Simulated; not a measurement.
# LiMnF4: one candidate structure

Where does LiMnF4 go from the start given, structure listed in a database for this formula (C2/m, No. 12)?

Computed with an electronic-structure code (DFT PBEsol, scalar-relativistic, plane waves, PAW, unless a step's input says otherwise).

### Step 1. Starting point

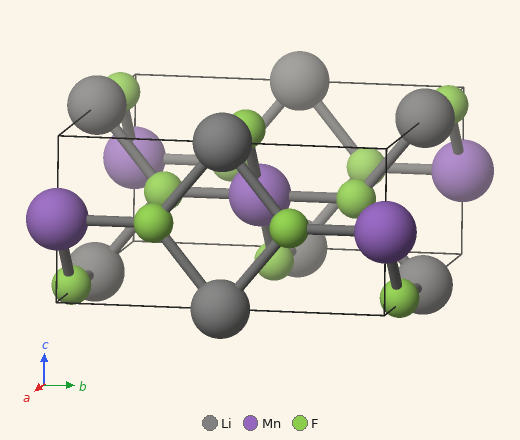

The starting structure, seen slightly off an axis (lithium grey, manganese purple, fluorine green). Atoms on the faces are drawn again on the opposite ones. The cell drawn here is the conventional one.

Coordinates:

```
Li Mn F
1.0
     3.28161   -3.12049    0.00000
     3.28161    3.12049    0.00000
    -0.17759    0.00000    3.11376
Li Mn F
1 1 4
Direct
  0.50000 0.50000 0.00000
  0.00000 0.00000 0.50000
  0.29305 0.70695 0.50000
  0.70695 0.29305 0.50000
  0.19549 0.19549 0.96663
  0.80451 0.80451 0.03337
```

### Step 2. A first look at the start

input.yaml reads:

```yaml
crystal:
  lattice:
    - [3.2816135903, -3.12049215, 0.0]
    - [3.2816135903, 3.12049215, 0.0]
    - [-0.1775902167, 0.0, 3.1137559611]
  atoms:
    - { symbol: Li, position: [0.5, 0.5, 0.0] }
    - { symbol: Mn, position: [0.0, 0.0, 0.5], spin: 4.0 }
    - { symbol: F, position: [0.29304936, 0.70695064, 0.5] }
    - { symbol: F, position: [0.70695064, 0.29304936, 0.5] }
    - { symbol: F, position: [0.19548876, 0.19548876, 0.96662541] }
    - { symbol: F, position: [0.80451124, 0.80451124, 0.03337459] }
basis:
  ecutwfc: 420
kpoints:
  mp_grid: { grid: [4, 4, 6] }
hamiltonian:
  xc: pbesol
scf:
  occupations: { method: gaussian, width: 0.1 }
  lower_state_search: "off"
output:
  forces: true
  stress: true
  eigenvalues: true
  populations: true
magnetization:
  spin_polarized: true
```

Command:

```
$ dft run input.yaml --threads 1 --pin off --max-ram 2560MiB --backend cpu --events-out ev --progress --plain --runs-dir out
```

Output (excerpt; [...] marks lines left out):

```text
Warning: RAYON_NUM_THREADS=1 ignored (pool sized by the plan → 1); use --threads N
[...]
Pseudopotentials: kind: paw
Pseudopotential: Li, paw, valence charge 3, recommended cutoff 420 eV (normal), Li.paw
Pseudopotential: Mn, paw, valence charge 15, recommended cutoff 420 eV (normal), Mn.paw
Pseudopotential: F, paw, valence charge 7, recommended cutoff 420 eV (normal), F.paw
Functional definition: PBEsol
[...]
Crystal: 6 atoms, lattice volume = 63.771 Å³
Basis set: ecut = 420 eV, 1257 PW (Γ), exchange–correlation on 64×64×48 points (8 copies of the dense FFT grid, shifted against one another)
Bands: 31, of which v1, the nominal top of the filled ones, is band 23 counted from 1 (22 counted from 0)
Symmetry: 4 space group operations
Space group: C2/m (ITA 12), of the structure as read, at distance tolerance 4.0e-5 Å
Magnetic group: BNS 12.58 (UNI 65), of the structure as read, at distance tolerance 4.0e-5 Å
k-points: 34 of 96
[...]
Starting moments: Σ|m| = 4 μB on 1 of 6 sites
[...]
SCF iter   1: F=—  HF=-7305.034892 eV  |F-HF|=—  |Δ(HF+E_count)|=         —  Δρ=4.87e-1 (↑2.06e-1 ↓4.87e-1)  dr2=3.12e2  dr2_m=1.39e1  M=1.079 μB ∫|m|=1.079 μB  β_m=0.30  ethr=3.10e-3  ⟨swp⟩=5.4  Hψ=8592  notcnv=0  defer=12
[...]
spin=Collinear: Kerker preconditioning applied to the charge; magnetization (m = ρ↑ − ρ↓) channel mixes plain (no charge-response kernel on spin).
[...]
Magnetization: 4.0000 μB (25.0000 up, 21.0000 down)
Absolute magnetization: 4.0875 μB (∫|ρ↑−ρ↓|, with the PAW one-centre terms)
Spin contamination: 0.0219 ħ² per cell (⟨S²⟩ above its minimum at these occupations)
Per-site moments (μB) at R_I (Å): [(0.0019868402393632984, 0.8230849375857087), (3.1342193015325317, 0.7544280376400824), (0.03501378273562946, 0.7544280376400824), (0.03501378273562939, 0.7544280376400824), (0.07241383424018001, 0.7773728201020722), (0.0724138342401802, 0.7773728201020722)]
Free energy (F): -7277.920718 eV
[...]
E sigma→0 (E₀):  -7277.920718 eV
Fermi energy:    5.371176 eV
[...]
--- Forces (eV/Å), atoms counted from 1 ---
  atom   1  Li     0.00000000     0.00000000     0.00000000
  atom   2  Mn     0.00000000     0.00000000     0.00000000
  atom   3  F      0.00000000     0.26073194     0.00000000
  atom   4  F      0.00000000    -0.26073194     0.00000000
  atom   5  F     -0.13822559     0.00000000    -0.18334699
  atom   6  F      0.13822559     0.00000000     0.18334699
[...]
--- Stress (GPa, compression-positive) ---
        0.877508       0.000000      -1.251765
        0.000000      -0.662467       0.000000
       -1.251764       0.000000       0.671187
  P = ⅓ Tr σ = 0.2954 GPa (2.954 kbar)
--- Band table (eV; the first three rows and the last of 68) ---
[...]
--- Löwdin populations: 6 sites ---
  site symbol       q [e]    m [muB]
     0     Li      2.2461     0.0023
     1     Mn     13.4565     3.6790
     2      F      7.5333     0.0502
     3      F      7.5333     0.0502
     4      F      7.5348     0.0957
     5      F      7.5348     0.0957
  spilling = 0.003503 (of n_electrons = 46.000000)
```

Run time: 15 s. Hardware: 1 thread of Arm Neoverse V1, shared host; peak memory 0.39 GiB.

By site:

| atom | moment in the atom's sphere (μB) | Löwdin electrons |
| --- | --- | --- |
| Li1 | 0.00 | 2.25 |
| Mn2 | 3.13 | 13.46 |
| F3 | 0.04 | 7.53 |
| F4 | 0.04 | 7.53 |
| F5 | 0.07 | 7.53 |
| F6 | 0.07 | 7.53 |

The Löwdin counts miss 0.16 of the 46 electrons, which the atomic orbitals do not span, so they are no charges.

The probe gives pressure 0.3 GPa, largest force 0.26 eV/Å, gap on this mesh 0.87 eV. By this gap the next run takes a mesh of 6×6×10 and a smearing of 0.02 eV.

### Step 3. Full relaxation

Changes to input.yaml since step 2:

```diff
@@ -7,3 +7,3 @@
     - { symbol: Li, position: [0.5, 0.5, 0.0] }
-    - { symbol: Mn, position: [0.0, 0.0, 0.5], spin: 4.0 }
+    - { symbol: Mn, position: [0.0, 0.0, 0.5], spin: 3.45 }
     - { symbol: F, position: [0.29304936, 0.70695064, 0.5] }
@@ -15,3 +15,3 @@
 kpoints:
-  mp_grid: { grid: [4, 4, 6] }
+  mp_grid: { grid: [6, 6, 10] }
 hamiltonian:
@@ -19,4 +19,3 @@
 scf:
-  occupations: { method: gaussian, width: 0.1 }
-  lower_state_search: "off"
+  occupations: { method: gaussian, width: 0.02 }
 output:
@@ -28 +27,6 @@
   spin_polarized: true
+relax:
+  adjacent_minimum: "off"
+  f_tol: 0.01
+  max_steps: 80
+  cell: { stress_tol: 0.05 }
```

Command:

```
$ dft run input.yaml --threads 1 --pin off --max-ram 2560MiB --backend cpu --events-out ev --progress --plain --runs-dir out
```

Output:

```text
Warning: RAYON_NUM_THREADS=1 ignored (pool sized by the plan → 1); use --threads N
Engine: dft, aarch64-unknown-linux-gnu
Pseudopotentials: kind: paw
Pseudopotential: Li, paw, valence charge 3, recommended cutoff 420 eV (normal), Li.paw
Pseudopotential: Mn, paw, valence charge 15, recommended cutoff 420 eV (normal), Mn.paw
Pseudopotential: F, paw, valence charge 7, recommended cutoff 420 eV (normal), F.paw
Functional definition: PBEsol
  exchange = pbesol_x
  correlation = pbesol_c
Crystal: 6 atoms, lattice volume = 63.771 Å³
Basis set: ecut = 420 eV, 1257 PW (Γ), exchange–correlation on 64×64×48 points (8 copies of the dense FFT grid, shifted against one another)
Bands: 31, of which v1, the nominal top of the filled ones, is band 23 counted from 1 (22 counted from 0)
Symmetry: 4 space group operations
Space group: C2/m (ITA 12), of the structure as read, at distance tolerance 4.0e-5 Å
Magnetic group: BNS 12.58 (UNI 65), of the structure as read, at distance tolerance 4.0e-5 Å
k-points: 110 of 360
Non-local potential: Li, projectors of the file, l = 0: 3, l = 1: 2, l = 2: 1
Non-local potential: Mn, projectors of the file, l = 0: 3, l = 1: 2, l = 2: 3, l = 3: 1
Non-local potential: F, projectors of the file, l = 0: 2, l = 1: 2, l = 2: 1
PAW form: soft (Blöchl's): semilocal exchange-correlation on the pseudo side does not see the compensation charge
PAW frozen core: Mn, regenerated for the run's functional, and the local potential with it (the file was generated under x = pbe(κ = 0.804, μ = 0.2195149727645171), c = pbe(β = 0.06672455060314922))
PAW frozen core: F, regenerated for the run's functional, and the local potential with it (the file was generated under x = pbe(κ = 0.804, μ = 0.2195149727645171), c = pbe(β = 0.06672455060314922))
PAW one-centre angular grid: Li, 110 points (default); XC on 64 Gauss nodes
PAW one-centre angular grid: Mn, 590 points (default); XC on 64 Gauss nodes
PAW one-centre angular grid: F, 110 points (default); XC on 64 Gauss nodes
Initial density: superposition of atomic densities (chi_scale 0.1, normalization cell, long waves kept (reshape's long-wave potential 0.20 eV rms))
Starting moments: Σ|m| = 3.45 μB on 1 of 6 sites
Initial wavefunctions: pseudopotential atomic-orbital guess
Functional: x = pbesol(κ = 0.804, μ = 0.12345679012345678), c = pbesol(β = 0.046)
SCF iter   1: F=—  HF=-7283.031957 eV  |F-HF|=—  |Δ(HF+E_count)|=         —  Δρ=1.61e-1 (↑1.61e-1 ↓1.57e-1)  dr2=6.27e1  dr2_m=4.28e-1  M=3.606 μB ∫|m|=3.719 μB  β_m=0.30  ethr=3.10e-3  ⟨swp⟩=5.8  Hψ=28259  notcnv=0  defer=1
Mixer restart at iter 1: flushing history
preconditioner: auto → Kerker (q_TF=auto, 2.584 Å⁻¹)  [metal: Δε(μ)=0.003 eV  Ē_g=14.690 eV  σ=0.020 eV  W_gap=0.09  n_scr=18 (ndim 8)  ℏωp=27.9 eV  f_vac=0.000  D(μ)=7.71/eV (n_scr^D=108)]
spin=Collinear: Kerker preconditioning applied to the charge; magnetization (m = ρ↑ − ρ↓) channel mixes plain (no charge-response kernel on spin).
SCF iter   2: F=—  HF=-7279.152164 eV  |F-HF|=—  |Δ(HF+E_count)|=    3.88e0  Δρ=6.73e-2 (↑6.73e-2 ↓3.05e-2)  dr2=6.73e0  dr2_m=5.54e-1  M=4.000 μB ∫|m|=4.043 μB  β_m=0.34  ethr=3.10e-3  ⟨swp⟩=4.0  Hψ=16894  notcnv=0  defer=730
preconditioner: auto → Resta (q_TF=auto, 2.584 Å⁻¹)  ε∞=4.2  [insulator: Δε(μ)=0.406 eV  Ē_g=15.486 eV  σ=0.020 eV  W_gap=1.00  n_scr=18 (ndim 8)  ℏωp=27.9 eV  f_vac=0.000  D(μ)=0.00/eV (n_scr^D=0)  ε∞_Penn≈4.2]
spin=Collinear: Resta preconditioning applied to the charge; magnetization (m = ρ↑ − ρ↓) channel mixes plain (no charge-response kernel on spin).
SCF iter   3: F=—  HF=-7278.062597 eV  |F-HF|=—  |Δ(HF+E_count)|=    1.09e0  Δρ=3.34e-2 (↑3.34e-2 ↓1.83e-2)  dr2=1.28e0  dr2_m=2.07e-1  M=4.000 μB ∫|m|=4.043 μB  β_m=0.60  ethr=3.10e-3  ⟨swp⟩=2.5  Hψ=10853  notcnv=0  defer=719
SCF iter   4: F=—  HF=-7277.804581 eV  |F-HF|=—  |Δ(HF+E_count)|=   2.58e-1  Δρ=1.68e-2 (↑9.82e-3 ↓1.68e-2)  dr2=2.86e-1  dr2_m=1.54e-2  M=4.000 μB ∫|m|=4.057 μB  β_m=0.77  ethr=2.78e-3  ⟨swp⟩=2.9  Hψ=13850  notcnv=0  defer=702
SCF iter   5: F=—  HF=-7277.925200 eV  |F-HF|=—  |Δ(HF+E_count)|=         —  Δρ=9.40e-3 (↑2.46e-3 ↓9.40e-3)  dr2=7.45e-2  dr2_m=1.08e-2  M=4.000 μB ∫|m|=4.074 μB  β_m=0.77  ethr=6.22e-4  ⟨swp⟩=3.0  Hψ=9906  notcnv=0  defer=700
Mixer restart at iter 5: flushing history
SCF iter   6: F=—  HF=-7277.929267 eV  |F-HF|=—  |Δ(HF+E_count)|=   4.07e-3  Δρ=6.81e-3 (↑6.81e-3 ↓3.42e-3)  dr2=3.11e-2  dr2_m=3.58e-3  M=4.000 μB ∫|m|=4.082 μB  β_m=0.68  ethr=1.62e-4  ⟨swp⟩=3.0  Hψ=13742  notcnv=0  defer=700
SCF iter   7: F=—  HF=-7277.920787 eV  |F-HF|=—  |Δ(HF+E_count)|=   8.48e-3  Δρ=1.82e-3 (↑4.89e-4 ↓1.82e-3)  dr2=3.18e-3  dr2_m=4.43e-4  M=4.000 μB ∫|m|=4.079 μB  β_m=0.71  ethr=6.76e-5  ⟨swp⟩=3.0  Hψ=14606  notcnv=0  defer=704
SCF iter   8: F=—  HF=-7277.920613 eV  |F-HF|=—  |Δ(HF+E_count)|=   1.74e-4  Δρ=3.29e-4 (↑3.29e-4 ↓2.67e-4)  dr2=1.47e-4  dr2_m=2.56e-5  M=4.000 μB ∫|m|=4.081 μB  β_m=0.86  ethr=6.92e-6  ⟨swp⟩=2.4  Hψ=10545  notcnv=0  defer=705
SCF iter   9: F=—  HF=-7277.920710 eV  |F-HF|=—  |Δ(HF+E_count)|=   9.71e-5  Δρ=2.64e-4 (↑2.64e-4 ↓2.33e-4)  dr2=9.02e-5  dr2_m=1.56e-6  M=4.000 μB ∫|m|=4.081 μB  β_m=0.69  ethr=3.19e-7  ⟨swp⟩=2.0  Hψ=12320  notcnv=0  defer=705
SCF iter  10: F=—  HF=-7277.920665 eV  |F-HF|=—  |Δ(HF+E_count)|=   4.55e-5  Δρ=7.24e-5 (↑7.24e-5 ↓5.67e-5)  dr2=7.55e-6  dr2_m=9.27e-8  M=4.000 μB ∫|m|=4.081 μB  β_m=0.84  ethr=1.96e-7  ⟨swp⟩=2.1  Hψ=9795  notcnv=0  defer=705
SCF iter  11: F=—  HF=-7277.920668 eV  |F-HF|=—  |Δ(HF+E_count)|=   3.48e-6  Δρ=3.99e-5 (↑3.85e-5 ↓3.99e-5)  dr2=2.51e-6  dr2_m=2.60e-8  M=4.000 μB ∫|m|=4.081 μB  β_m=0.75  ethr=1.64e-8  ⟨swp⟩=2.0  Hψ=11340  notcnv=0  defer=705
SCF iter  12: F=—  HF=-7277.920668 eV  |F-HF|=—  |Δ(HF+E_count)|=   2.41e-7  Δρ=5.84e-6 (↑3.96e-6 ↓5.84e-6)  dr2=3.11e-8  dr2_m=7.80e-9  M=4.000 μB ∫|m|=4.081 μB  β_m=0.87  ethr=5.45e-9  ⟨swp⟩=2.2  Hψ=10700  notcnv=0  defer=705
SCF iter  13: F=-7277.920668 eV  HF=-7277.920668 eV  |F-HF|=1.11e-9  |Δ(HF+E_count)|=   3.78e-8  Δρ=1.37e-6 (↑8.38e-7 ↓1.37e-6)  dr2=2.39e-9  dr2_m=1.73e-10  M=4.000 μB ∫|m|=4.081 μB  ethr=6.77e-11  ⟨swp⟩=8.0  Hψ=31882  notcnv=0
SCF 1 converged in 13 iterations: F = -7277.920668 eV  dr2 = 2.39e-9
relax step   1: F+E_penalty+E_count = -7277.92066814 eV  Δ(F+E_penalty+E_count) = +0.000e0 eV  max|allowed force component| = 2.607e-1 eV/Å  Δτ_max = 0.0000 Å  P = +0.295 GPa  Ω = 63.771 Å³  (13 SCF iters, dr2 threshold 1.00e-7 eV, accepted)
[... from here on, the SCF cycles and remarks between the steps are left out ...]
relax step   2: F+E_penalty+E_count = -7277.92607739 eV  Δ(F+E_penalty+E_count) = -5.409e-3 eV  max|allowed force component| = 1.504e-1 eV/Å  Δτ_max = 0.0074 Å  P = +0.193 GPa  Ω = 64.221 Å³  energy of the carried Pulay correction = -2.271e-3 eV  (7 SCF iters, dr2 threshold 6.00e-7 eV, accepted)
relax step   3: F+E_penalty+E_count = -7277.92897006 eV  Δ(F+E_penalty+E_count) = -2.893e-3 eV  max|allowed force component| = 3.332e-2 eV/Å  Δτ_max = 0.0174 Å  P = -0.056 GPa  Ω = 65.140 Å³  energy of the carried Pulay correction = -6.866e-3 eV  (8 SCF iters, dr2 threshold 6.00e-7 eV, accepted)
relax step   4: F+E_penalty+E_count = -7277.92919583 eV  Δ(F+E_penalty+E_count) = -2.258e-4 eV  max|allowed force component| = 8.815e-3 eV/Å  Δτ_max = 0.0051 Å  P = +0.008 GPa  Ω = 65.141 Å³  energy of the carried Pulay correction = -6.872e-3 eV  (7 SCF iters, dr2 threshold 8.89e-8 eV, accepted)
relax step   5: F+E_penalty+E_count = -7277.93737300 eV  Δ(F+E_penalty+E_count) = -8.177e-3 eV  max|allowed force component| = 9.439e-3 eV/Å  Δτ_max = 0.0000 Å  P = +0.256 GPa  Ω = 65.141 Å³  stress off target by 3.93e-1 GPa  SCF on the basis re-selected at this cell (its energy is not comparable with the rows above)  (8 SCF iters)
relax step   6: F+E_penalty+E_count = -7277.93585025 eV  Δ(F+E_penalty+E_count) = +1.523e-3 eV  max|allowed force component| = 2.933e-2 eV/Å  Δτ_max = 0.0021 Å  P = -0.199 GPa  Ω = 65.482 Å³  energy of the carried Pulay correction = -1.734e-3 eV  (7 SCF iters, dr2 threshold 3.87e-7 eV, accepted)
relax step   7: F+E_penalty+E_count = -7277.93620452 eV  Δ(F+E_penalty+E_count) = -3.543e-4 eV  max|allowed force component| = 3.985e-3 eV/Å  Δτ_max = 0.0016 Å  P = +0.002 GPa  Ω = 65.433 Å³  energy of the carried Pulay correction = -1.491e-3 eV  (7 SCF iters, dr2 threshold 2.05e-7 eV, accepted)
relax step   8: F+E_penalty+E_count = -7277.93770292 eV  Δ(F+E_penalty+E_count) = -1.498e-3 eV  max|allowed force component| = 4.103e-3 eV/Å  Δτ_max = 0.0000 Å  P = +0.024 GPa  Ω = 65.433 Å³  stress off target by 6.94e-2 GPa  SCF on the basis re-selected at this cell (its energy is not comparable with the rows above)  (7 SCF iters)
relax step   9: F+E_penalty+E_count = -7277.93759083 eV  Δ(F+E_penalty+E_count) = +1.121e-4 eV  max|allowed force component| = 3.471e-3 eV/Å  Δτ_max = 0.0008 Å  P = +0.009 GPa  Ω = 65.458 Å³  energy of the carried Pulay correction = -1.299e-4 eV  (6 SCF iters, dr2 threshold 1.21e-8 eV, accepted)
relax step  10: F+E_penalty+E_count = -7277.93769937 eV  Δ(F+E_penalty+E_count) = -1.085e-4 eV  max|allowed force component| = 3.487e-3 eV/Å  Δτ_max = 0.0000 Å  P = +0.010 GPa  Ω = 65.458 Å³  stress off target by 3.35e-2 GPa  SCF on the basis re-selected at this cell (its energy is not comparable with the rows above)  (5 SCF iters)
basis re-selected at this cell: Δ(F+E_penalty+E_count) = -1.085e-4 eV, ΔP = +0.001 GPa vs the last step (what re-selecting the basis moved, of the pressure what is left beyond the Pulay correction that the steps carried, after the strain that the cell walked since its last selection, with what the two solves' SCF thresholds leave and, on support functions, any second-order correction that the steps lacked; it is no measure of the basis error at this ecutwfc). This SCF's stress stands 3.35e-2 GPa from its target on what of the cell is left free (relax.cell.stress_tol is 5.00e-2 GPa) and its largest allowed force component is 3.49e-3 eV/Å (relax.f_tol is 1.00e-2 eV/Å): within both
SCF converged after 5 iterations
Magnetization: 4.0000 μB (25.0000 up, 21.0000 down)
Absolute magnetization: 4.0871 μB (∫|ρ↑−ρ↓|, with the PAW one-centre terms)
Spin contamination: 0.0209 ħ² per cell (⟨S²⟩ above its minimum at these occupations)
Per-site moments (μB) at R_I (Å): [(0.0019827207592301005, 0.8406125451635903), (3.116058446307405, 0.7514480667115787), (0.03768092256780212, 0.7514480667115787), (0.03768092256780208, 0.7514480667115787), (0.0709061377686931, 0.7678463859899459), (0.07090613776869308, 0.7678463859899458)]
Free energy (F): -7277.937699 eV
Harris-Foulkes:  -7277.937699 eV  (|F-HF|=1.82e-12)
Internal energy: -7277.937699 eV  (E = F + TS)
E sigma→0 (E₀):  -7277.937699 eV
Fermi energy:    5.109407 eV
--- Per-component energies (eV) ---
  E_band       = -620.936601
  E_kinetic    = 1142.500067
  E_local      = -5205.456753  (includes V_loc(G=0)·N_el)
  E_nonlocal   = 508.629022
  E_hartree    = 2032.254036
  E_xc         = -435.159640
  E_vxc        = -560.692854  (∫ρ·V_xc dr)
  E_paw        = -2064.357742  (= ΣΔE_a)
  E_vpaw       = -570.432594  (= ΣTr[D̂ρ^β])
  E_aug_tail   = 0.008334  (compensation charges beyond the density's cutoff)
  E_ewald      = -3256.694445
  E_core_change = 0.339421  (= ΣΔE_core)
  E_smearing   = -0.000000  (= −TS)
  E_closure    = 0.000000  (closes the sum)
  Σ components = -7277.937699   (vs F -7277.937699, Δ=0.00e0)
--- Forces (eV/Å), atoms counted from 1 ---
  atom   1  Li     0.00000000     0.00000000     0.00000000
  atom   2  Mn    -0.00000000     0.00000000     0.00000000
  atom   3  F      0.00000000    -0.00348651     0.00000000
  atom   4  F     -0.00000000     0.00348651    -0.00000000
  atom   5  F     -0.00045807    -0.00000000     0.00141444
  atom   6  F      0.00045807     0.00000000    -0.00141444
  max |Σ_I F_I| component: 2.17e-19 eV/Å
--- Stress (GPa, compression-positive) ---
        0.032687       0.000000       0.005989
        0.000000       0.009653      -0.000000
        0.005990      -0.000000      -0.013356
  P = ⅓ Tr σ = 0.0097 GPa (0.097 kbar)
--- Band table (eV; the first three rows and the last of 220) ---
  k-point 0 ↑: bands = ["-76.8278", "-45.7863", "-45.7675", "-45.4387", "-38.3448", "-18.8880", "-18.1402", "-18.0021", "-17.8558", "-2.3174", "-1.7151", "-1.4604", "-1.3686", "-0.4067", "-0.1755", "0.0803", "0.1833", "1.1830", "1.4508", "1.4942", "1.8017", "2.7036", "3.2143", "3.3631", "4.5076", "6.0398", "9.7587", "13.8275", "14.1474", "17.1756", "17.5033"]
[... 3 lines left out ...]
--- Relaxed structure (7 steps of the walk, 7 accepted, 3 SCFs on fresh bases) ---
  F+E_penalty+E_count = -7277.93769937 eV   max|allowed force component| = 3.487e-3 eV/Å   (the final SCF, on the basis selected at the relaxed cell)
  cell:  # Å, volume = 65.4584 Å³
    - [3.3296616949776205, -3.1342150493939296, -0.025662809492304397]
    - [3.3296616949776205, 3.1342150493939296, -0.025662809492304397]
    - [-0.20454055589239536, 0.0, 3.1377948319934204]
  atoms:
    - { symbol: Li, position: [0.4999999999999999, 0.4999999999999999, 1.734723475976807e-18] }
    - { symbol: Mn, position: [0.0, 0.0, 0.4999999999999999] }
    - { symbol: F, position: [0.2906137987068603, 0.7093862012931393, 0.4999999999999999] }
    - { symbol: F, position: [0.7093862012931393, 0.2906137987068603, 0.4999999999999999] }
    - { symbol: F, position: [0.19319461248047584, 0.19319461248047584, 0.9586098553906058] }
    - { symbol: F, position: [0.8068053875195241, 0.8068053875195241, 0.04139014460939418] }
--- Löwdin populations: 6 sites ---
  site symbol       q [e]    m [muB]
     0     Li      2.2436     0.0023
     1     Mn     13.4648     3.6738
     2      F      7.5350     0.0544
     3      F      7.5350     0.0544
     4      F      7.5305     0.0940
     5      F      7.5305     0.0940
  spilling = 0.003492 (of n_electrons = 46.000000)
```

Wall time 4.8 min (1 thread of Arm Neoverse V1, shared host); peak memory 0.59 GiB.

Step by step:

| step | E - E(step 1) (eV/cell) | largest force component (eV/Å) | pressure (GPa) | volume (Å³) |
| --- | --- | --- | --- | --- |
| 1 | 0.0000 | 0.2607 | 0.30 | 63.77 |
| 2 | -0.0054 | 0.1504 | 0.19 | 64.22 |
| 3 | -0.0083 | 0.0333 | -0.06 | 65.14 |
| 4 | -0.0085 | 0.0088 | 0.01 | 65.14 |
| 5 | -0.0167 | 0.0094 | 0.26 | 65.14 |
| 6 | -0.0152 | 0.0293 | -0.20 | 65.48 |
| 7 | -0.0155 | 0.0040 | 0.00 | 65.43 |
| 8 | -0.0170 | 0.0041 | 0.02 | 65.43 |
| 9 | -0.0169 | 0.0035 | 0.01 | 65.46 |
| 10 | -0.0170 | 0.0035 | 0.01 | 65.46 |

Step 1 is the start. Steps 5, 8, 10 each repeat the geometry before them on a plane-wave basis chosen anew, so the energy can jump there without any move. The walk judges its steps with a correction for the finite basis (Pulay term) that this column leaves out, so accepted steps can climb here and lower ones be refused.

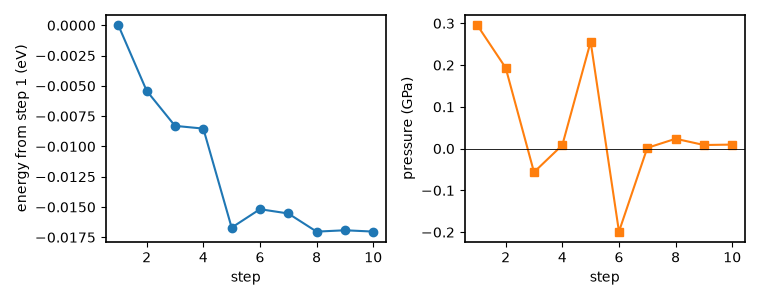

Energy and pressure along the relaxation.

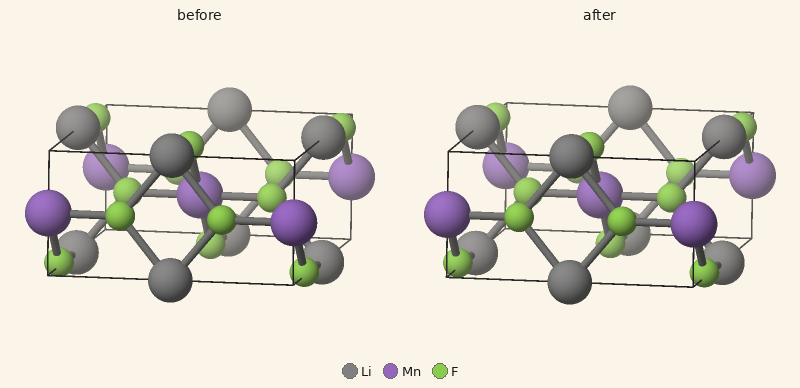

The structure before (left) and after (right) the relaxation, drawn at the same scale.

Lengths and angles in the start's conventional setting:

|  | before | after | change |
| --- | --- | --- | --- |
| a (Å) | 6.563 | 6.660 | +1.5 % |
| b (Å) | 6.241 | 6.268 | +0.4 % |
| c (Å) | 3.119 | 3.144 | +0.8 % |
| β (°) | 93.26 | 94.17 | +1.0 % |
| volume (Å³/atom) | 10.63 | 10.91 | +2.6 % |
| shortest distance (Å) | 1.829 | 1.822 | -0.4 % |
| space group (0.01 Å) | C2/m | C2/m | same |

Forces and stress were held to the start's 4 operations: a distortion of lower symmetry was not tested.

Site by site:

| atom | moment in the atom's sphere (μB) | Löwdin electrons |
| --- | --- | --- |
| Li1 | 0.00 | 2.24 |
| Mn2 | 3.12 | 13.46 |
| F3 | 0.04 | 7.54 |
| F4 | 0.04 | 7.54 |
| F5 | 0.07 | 7.53 |
| F6 | 0.07 | 7.53 |

The Löwdin counts miss 0.16 of the 46 electrons, which the atomic orbitals do not span, so they are no charges.

(Part 1 of 2 ends here.)
